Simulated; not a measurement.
# Lattice vibrations of SiC along high-symmetry lines

Moissanite 3C (SiC), cubic, space group F4̄3m (No. 216); a = 4.357 Å. Frequencies computed with r²SCAN by finite displacements in a 4 × 4 × 4 supercell (a plane-wave cutoff of 500 eV and 12 × 12 × 12 k-points for the unit cell), at the computed lattice constants. Acoustic and optical branches have colours of their own. The density of states beside it is slightly smoothed.

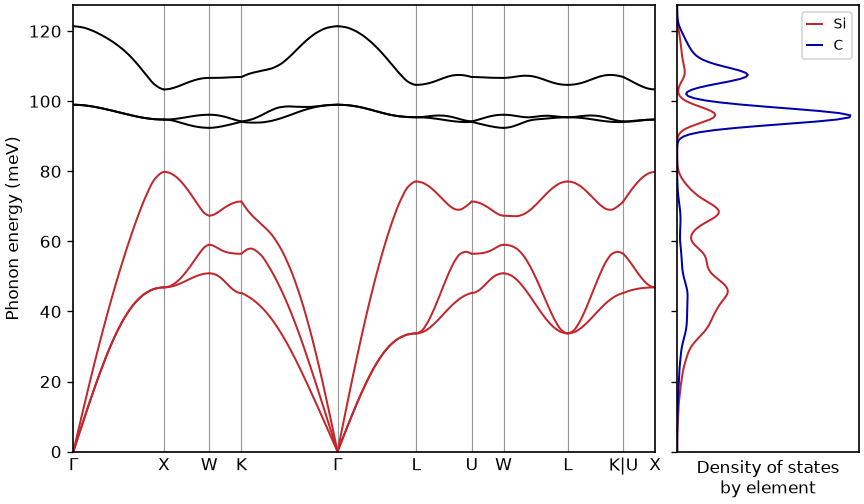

On the lines shown the spectrum ends at 121.4 meV, at Γ. A gap from 79.8 to 92.4 meV parts the acoustic from the optical branches. Under the gap Si carries about 85 % of the kinetic energy, over it C carries about 85 %. The density of states peaks near 96.0 meV; half of all modes lie below 79.8 meV. Along Γ–X, for example, the two lowest branches coincide: they are the transverse acoustic pair, which reaches 46.9 meV at X. The zero-point energy comes to 112 meV per atom. The LO–TO splitting is included. It puts the highest mode at Γ, approached from X, at 121.4 meV; without it all modes there would lie at 99.0 meV or below.

| point | frequencies (meV) |
| --- | --- |
| Γ | 0.0 (3×), 99.0 (2×), 121.4 |
| X | 46.9 (2×), 79.8, 94.8 (2×), 103.4 |
| W | 50.9, 59.0, 67.3, 92.4, 96.1, 106.7 |
| K | 45.3, 56.5, 71.4, 94.1, 94.3, 106.9 |
| L | 33.7 (2×), 77.1, 95.4 (2×), 104.7 |
| U | 45.3, 56.5, 71.4, 94.1, 94.3, 106.9 |

Cost of the run (finite-displacement phonons and thermal conductivity, r2SCAN, SiC, 2 atoms in the unit cell, k-mesh 12×12×12, cutoff 500 eV, supercell 4×4×4, third-order supercell 4×4×4, dense mesh 25×25×25): 12 min of wall time on 1 × NVIDIA GB200 (shared by up to 2 runs) with 18 threads of Arm Neoverse V2, shared host.
